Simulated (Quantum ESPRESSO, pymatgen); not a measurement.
# The cell of TiC by seven functionals, against the measured one

Khamrabaevite (TiC) in the cubic space group Fm3̄m; a = 4.328 Å, as measured (Acta Chemica Scandinavica A 32, 89 (1978)). The cell and the atoms were relaxed at zero pressure with seven functionals in Quantum ESPRESSO.

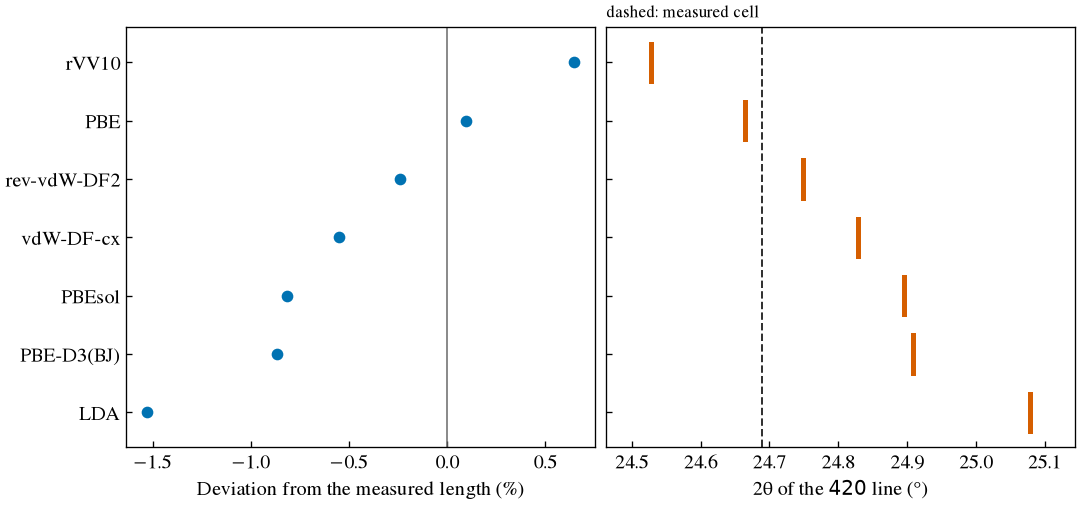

PBE comes closest to the measured volume (+0.3 %); LDA gives the smallest cell (−4.5 %) and rVV10 the largest (+1.9 %). LDA, PBEsol and PBE follow in their usual order: LDA binds most strongly, PBE least. The dispersion correction in PBE-D3(BJ) makes the cell's volume 2.9 % smaller than with PBE alone. In a powder pattern that matters: with X-rays of 0.4138 Å the (420) line stands at 24.69° for the measured cell and between 24.53° and 25.08° for the computed ones, a smaller cell giving the larger angle. The computed cells leave out thermal expansion and zero-point motion, which usually make a real cell slightly larger; the temperature of the measurement isn't recorded.

```
 functional  a (Å)  volume (%)
   measured  4.328            
        LDA  4.262        −4.5
 PBE-D3(BJ)  4.290        −2.6
     PBEsol  4.293        −2.4
  vdW-DF-cx  4.304        −1.6
rev-vdW-DF2  4.318        −0.7
        PBE  4.332        +0.3
      rVV10  4.356        +1.9
```

Measured cost of the runs behind these results (TiC), on shared hosts:

| program | run | level | atoms | k-mesh | cutoff | hardware | wall time |
| --- | --- | --- | --- | --- | --- | --- | --- |
| pymatgen | X-ray powder pattern | – | – | – | – | 3 threads of Intel Xeon at 2.80GHz (Skylake/Cascade Lake) | 3.8 s |
| Quantum ESPRESSO's pw.x | cell relaxation | PBE | 2 | 13×13×13 | 544.2 eV | 4 MPI ranks of Arm Neoverse V2 | 10 s |
| Quantum ESPRESSO's pw.x | cell relaxation | PBEsol | 2 | 13×13×13 | 544.2 eV | 4 MPI ranks of Arm Neoverse V2 | 11 s |
| Quantum ESPRESSO's pw.x | cell relaxation | LDA | 2 | 13×13×13 | 544.2 eV | 4 MPI ranks of Arm Neoverse V2 | 11 s |
| Quantum ESPRESSO's pw.x | cell relaxation | PBE-D3(BJ) | 2 | 13×13×13 | 544.2 eV | 4 MPI ranks of Arm Neoverse V2 | 10 s |
| Quantum ESPRESSO's pw.x | cell relaxation | vdW-DF-cx | 2 | 13×13×13 | 544.2 eV | 4 MPI ranks of Arm Neoverse V2 | 27 s |
| Quantum ESPRESSO's pw.x | cell relaxation | rVV10 | 2 | 13×13×13 | 544.2 eV | 4 MPI ranks of Arm Neoverse V2 | 14 s |
| Quantum ESPRESSO's pw.x | cell relaxation | rev-vdW-DF2 | 2 | 13×13×13 | 544.2 eV | 4 MPI ranks of Arm Neoverse V2 | 25 s |

[This study's Quantum ESPRESSO runs used version 7.5.]
